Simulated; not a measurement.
**LiPH₂ (triplet): wave-function methods side by side at scale of all distances = 2.006, 6-31G**

How much of the correlation energy of LiPH₂ (triplet) does each wave-function method recover here?

The runs use an electronic-structure code, Gaussian basis; 6-31G, core rule «outside noble gas», up to 6 orbitals frozen.

To be run: UHF; CCSD(T) on ROHF; CCSD(T) on UHF; CISD as a restricted active space (open shells left free, so some higher excitations enter); CCSDT(Q) on ROHF; CCSDT(Q) on UHF; CASSCF and MRCISD+Q, 4 electrons in 4 orbitals; CASSCF and NEVPT2, 4 electrons in 4 orbitals; Full CI.

34 further runs of the same task are left out: 19 for a known fault of the program, 11 that didn't finish, 4 set aside as unsound or not needed. Runs told in other sessions of the task aren't counted.

### 1 The system

The geometry derives from a PBE0/def2-TZVP stationary point (not a proven minimum). All distances are scaled together.

4 atoms, charge 0, spin multiplicity 3.

Atoms are counted from 1 here; the program's logs count them from 0.

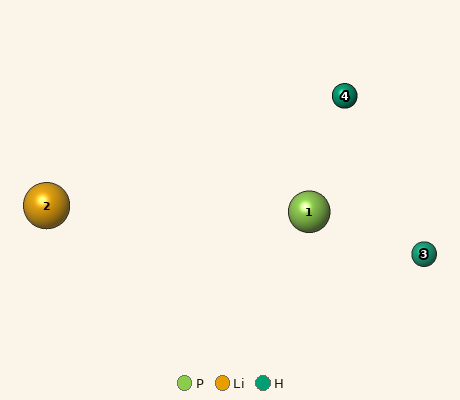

The structure; phosphorus green, lithium amber, hydrogen teal; atoms are numbered from 1 in the order of the file.

In the tables R marks a restricted open-shell determinant and U an unrestricted one; 'pair' is the active space of 4 electrons in 4 orbitals; energies count from the table's Hartree-Fock row.

### 2 UHF

File in.yaml:

```yaml
crystal:
  periodic: [false, false, false]
  atoms:
    - {symbol: P, position_ang: [0.000000, 0.054796, 0.980846]}
    - {symbol: Li, position_ang: [0.000000, -0.002233, -5.170361]}
    - {symbol: H, position_ang: [0.000000, 1.011620, 3.684785]}
    - {symbol: H, position_ang: [0.000000, -2.680116, 1.778823]}
basis:
  gaussian: {orbitals: 6-31G}
magnetization: {spin_polarized: true, initial_magnetization: 2}
hamiltonian: {xc: hf}
output: {orbitals: {seedname: orbitals}}
```

On the command line:

```sh
> dft run in.yaml --threads 1 --pin off --events-out ev --progress --plain --max-ram 2393MiB
```

What it wrote:

```text
Functional definition: HF
  name "HF"
  cite "Fock, Z. Phys. 61, 126 (1930) doi:10.1007/BF01340294"
  parent pbe
  exchange = exact_x
  correlation = 0
333 factors; integrals over basis functions are off by at most 3.2e-4 eV
mean field evaluation 1: about -9493.1658 eV, gradient 5.0e0 eV
mean field evaluation 2: about -9493.1679 eV, gradient 5.0e0 eV
mean field evaluation 4: about -9495.7042 eV, gradient 6.5e0 eV
mean field evaluation 8: about -9497.0873 eV, gradient 3.7e0 eV
mean field evaluation 16: about -9499.8191 eV, gradient 4.2e-4 eV
mean field evaluation 32: about -9499.8076 eV, gradient 6.5e-4 eV
mean field evaluation 64: about -9498.0513 eV, gradient 3.3e0 eV
mean field evaluation 96: about -9497.2798 eV, gradient 9.6e-1 eV
mean field evaluation 128: about -9495.9652 eV, gradient 3.9e0 eV
mean field evaluation 160: about -9491.3844 eV, gradient 1.3e1 eV
mean field evaluation 192: about -9495.7233 eV, gradient 1.1e1 eV
mean field evaluation 224: about -9498.7974 eV, gradient 7.6e-2 eV
mean field -9500.02563724 eV, -349.1195028200 hartree, gradient 2.3e-5 eV, S^2 3.881086; 7 other end points of the search recorded, 0 dependent functions left out
reference -9500.02563724 eV, -349.1195028200 hartree; 11, 9 occupied and 15, 17 virtual orbitals, 333 factors
Total energy: -9500.02563724 eV, -349.1195028200 hartree
```

Run time: 0.24 s. Hardware: 1 thread of AMD EPYC 9B45, shared host.

From the report: ⟨S²⟩ of the determinant 3.881 (pure triplet: 2.00). The determinant of HF (⟨S²⟩ 3.88) is far from a pure spin state, so its energy mixes those of several spin states; that is harmless only where they are near-degenerate.

### 3 CCSD(T) on ROHF

Edit in.yaml of step 2 so:

```diff
@@ -9,4 +9,3 @@
   gaussian: {orbitals: 6-31G}
-magnetization: {spin_polarized: true, initial_magnetization: 2}
-hamiltonian: {xc: hf}
-output: {orbitals: {seedname: orbitals}}
+magnetization: {spin_polarized: false, initial_magnetization: 2}
+correlation: {method: ccsd_t, electrons: outside_noble_gas}
```

Same command.

What it wrote, shortened:

```text
Functional definition: HF
  name "HF"
  cite "Fock, Z. Phys. 61, 126 (1930) doi:10.1007/BF01340294"
  parent pbe
[...]
333 factors; integrals over basis functions are off by at most 3.2e-4 eV
[...]
mean field -9495.34472796 eV, -348.9474825768 hartree, gradient 7.3e-6 eV, S^2 2.000000; 35 other end points of the search recorded, 0 dependent functions left out
[...]
determinant -9495.34472796 eV, -348.9474825768 hartree, with singles and doubles -9498.54577557 eV, -349.0651189065 hartree
determinant -9495.29138748 eV, -348.9455223503 hartree, with singles and doubles -9498.52534204 eV, -349.0643679883 hartree
determinant -9495.20254314 eV, -348.9422573809 hartree, with singles and doubles -9498.44202293 eV, -349.0613060676 hartree
determinant -9495.14489586 eV, -348.9401388825 hartree, with singles and doubles -9498.41514564 eV, -349.0603183453 hartree
[...]
determinant -9494.99177618 eV, -348.9345118379 hartree, with singles and doubles -9502.34264631 eV, -349.2046513328 hartree
determinant -9494.70325918 eV, -348.9239090338 hartree, with singles and doubles -9501.57780649 eV, -349.1765439878 hartree
unrestricted determinant -9500.02563724 eV, -349.1195028200 hartree, S^2 3.8811
6 core orbitals not correlated: weight in the atoms' cores, before any rotation towards them, 1.000 or more for the frozen orbitals, at most 0.000 for the correlated occupied ones
reference -9494.70325918 eV, -348.9239090338 hartree; 5, 3 occupied and 15, 17 virtual orbitals, 333 factors
second order -3.19480373 eV of doubles, -0.01482556 eV of singles
cycle   1  -3.75735369 eV  change    -1.0e0 eV  update   1.9e-1
[...]
cycle  58  -6.87458906 eV  change    7.1e-7 eV  update   2.3e-7
perturbative correction -1.51276860 eV, -0.0555932207 hartree
WARN: the results are in doubt because among natural orbitals full CI differs from the method by +2.070 eV
Total energy: -9503.09061684 eV, -349.2321387427 hartree
In doubt: among natural orbitals full CI differs from the method by +2.070 eV
```

Run time: 3.2 s. Hardware: 1 thread of AMD EPYC 9B45, shared host.

From the report: correlation -8.3874 eV; T1 0.126; largest double amplitude 1.42. Mind the lines of doubt at the end of the log.

### 4 CCSD(T) on UHF

Edit in.yaml of step 3 so:

```diff
@@ -9,3 +9,3 @@
   gaussian: {orbitals: 6-31G}
-magnetization: {spin_polarized: false, initial_magnetization: 2}
+magnetization: {spin_polarized: true, initial_magnetization: 2}
 correlation: {method: ccsd_t, electrons: outside_noble_gas}
```

Same command.

What it wrote, shortened:

```text
Functional definition: HF
  name "HF"
  cite "Fock, Z. Phys. 61, 126 (1930) doi:10.1007/BF01340294"
  parent pbe
[...]
333 factors; integrals over basis functions are off by at most 3.2e-4 eV
[...]
mean field -9500.02563724 eV, -349.1195028200 hartree, gradient 3.2e-6 eV, S^2 3.881086; 18 other end points of the search recorded, 0 dependent functions left out
determinant -9500.02563724 eV, -349.1195028200 hartree, with singles and doubles -9500.56261392 eV, -349.1392363488 hartree
determinant -9499.81905711 eV, -349.1119111403 hartree, with singles and doubles -9500.30366833 eV, -349.1297202739 hartree
determinant -9499.80759421 eV, -349.1114898864 hartree, with singles and doubles -9500.28767829 eV, -349.1291326511 hartree
determinant -9498.83459411 eV, -349.0757327921 hartree, with singles and doubles -9500.00375088 eV, -349.1186985110 hartree
[...]
determinant -9499.80759421 eV, -349.1114898864 hartree, with singles and doubles -9500.35436536 eV, -349.1315833556 hartree
determinant -9497.28740314 eV, -349.0188745727 hartree, with singles and doubles -9500.01336104 eV, -349.1190516779 hartree
determinant -9497.24253788 eV, -349.0172258049 hartree, with singles and doubles -9500.00589549 eV, -349.1187773239 hartree
6 core orbitals not correlated: weight in the atoms' cores, before any rotation towards them, 1.000 or more for the frozen orbitals, at most 0.000 for the correlated occupied ones
reference -9500.02563724 eV, -349.1195028200 hartree; 5, 3 occupied and 15, 17 virtual orbitals, 333 factors
second order -0.35102274 eV of doubles, -0.00000000 eV of singles
cycle   1  -0.61809974 eV  change    1.7e-6 eV  update   7.8e-6
[...]
cycle  10  -0.61803266 eV  change    4.6e-6 eV  update   1.5e-6
perturbative correction -0.02511643 eV, -0.0009230119 hartree
Total energy: -9500.66878633 eV, -349.1431381132 hartree
```

It took 1.7 s on 1 thread of AMD EPYC 9B45, shared host.

From the report: ⟨S²⟩ of the determinant 3.881 (pure triplet: 2.00); correlation -0.6431 eV; T1 0.041; largest double amplitude 0.15. The determinant of CCSD(T) (⟨S²⟩ 3.88) is far from a pure spin state, so its energy mixes those of several spin states; high orders of coupled cluster remove much of that, low ones don't.

### 5 CISD as a restricted active space (open shells left free, so some higher excitations enter)

Edit in.yaml of step 4 so:

```diff
@@ -9,3 +9,3 @@
   gaussian: {orbitals: 6-31G}
-magnetization: {spin_polarized: true, initial_magnetization: 2}
-correlation: {method: ccsd_t, electrons: outside_noble_gas}
+magnetization: {spin_polarized: false, initial_magnetization: 2}
+correlation: {active_space: {ras: {orbitals: [3, 2, 15], electrons: 8, max_holes: 2, max_particles: 2}, fixed_orbitals: true}}
```

The command is unchanged.

What it wrote, shortened:

```text
Functional definition: HF
  name "HF"
  cite "Fock, Z. Phys. 61, 126 (1930) doi:10.1007/BF01340294"
  parent pbe
[...]
333 factors; integrals over basis functions are off by at most 3.2e-4 eV
[...]
mean field -9495.34472796 eV, -348.9474825768 hartree, gradient 7.4e-6 eV, S^2 2.000000; 20 other end points of the search recorded, 0 dependent functions left out
reference -9495.34472796 eV, -348.9474825768 hartree; 11, 9 occupied and 15, 17 virtual orbitals, 333 factors
state -9499.65338374 eV, -349.1058227561 hartree
Total energy: -9499.65338374 eV, -349.1058227561 hartree
```

It took 0.66 s on 1 thread of AMD EPYC 9B45, shared host.

From the report: 9,332 determinants.

### 6 CCSDT(Q) on ROHF

Edit in.yaml of step 5 so:

```diff
@@ -10,2 +10,2 @@
 magnetization: {spin_polarized: false, initial_magnetization: 2}
-correlation: {active_space: {ras: {orbitals: [3, 2, 15], electrons: 8, max_holes: 2, max_particles: 2}, fixed_orbitals: true}}
+correlation: {method: ccsdt_q, electrons: outside_noble_gas}
```

The command is unchanged.

What it wrote, shortened:

```text
Functional definition: HF
  name "HF"
  cite "Fock, Z. Phys. 61, 126 (1930) doi:10.1007/BF01340294"
  parent pbe
[...]
517 factors; integrals over basis functions are off by at most 1.8e-7 eV
[...]
mean field -9495.34471803 eV, -348.9474822117 hartree, gradient 7.3e-6 eV, S^2 2.000000; 35 other end points of the search recorded, 0 dependent functions left out
[...]
determinant -9495.34471803 eV, -348.9474822117 hartree, with singles and doubles -9498.54575108 eV, -349.0651180068 hartree
determinant -9495.29141328 eV, -348.9455232983 hartree, with singles and doubles -9498.52533986 eV, -349.0643679083 hartree
determinant -9495.20264882 eV, -348.9422612645 hartree, with singles and doubles -9498.44211340 eV, -349.0613093922 hartree
determinant -9495.14504221 eV, -348.9401442609 hartree, with singles and doubles -9498.41526493 eV, -349.0603227292 hartree
determinant -9495.09956076 eV, -348.9384728484 hartree, with singles and doubles -9497.62831258 eV, -349.0314027637 hartree
[...]
determinant -9494.70324005 eV, -348.9239083307 hartree, with singles and doubles -9501.57780814 eV, -349.1765440485 hartree
unrestricted determinant -9500.02567018 eV, -349.1195040304 hartree, S^2 3.8811
6 core orbitals not correlated: weight in the atoms' cores, before any rotation towards them, 1.000 or more for the frozen orbitals, at most 0.000 for the correlated occupied ones
reference -9494.70324005 eV, -348.9239083307 hartree; 5, 3 occupied and 15, 17 virtual orbitals, 517 factors
second order -3.19487948 eV of doubles, -0.01482568 eV of singles
cycle   1  -3.75824021 eV  change    -1.0e0 eV  update   2.0e-1
[...]
cycle  88  -7.42687780 eV  change    1.1e-7 eV  update   5.9e-7
perturbative correction 4.84538061 eV, 0.1780644533 hartree
WARN: the results are in doubt because among natural orbitals full CI differs from the method by -3.409 eV
WARN: the method's energy lies above the unrestricted determinant's, so it is not that of the lowest state
Total energy: -9497.28473723 eV, -349.0187766025 hartree
In doubt: among natural orbitals full CI differs from the method by -3.409 eV
```

Run time: 9.5 s. Hardware: 1 thread of AMD EPYC 9B45, shared host.

From the report: correlation -2.5815 eV; T1 0.110; largest double amplitude 1.68. Mind the lines of doubt at the end of the log.

(Part 1 of 2 ends here.)
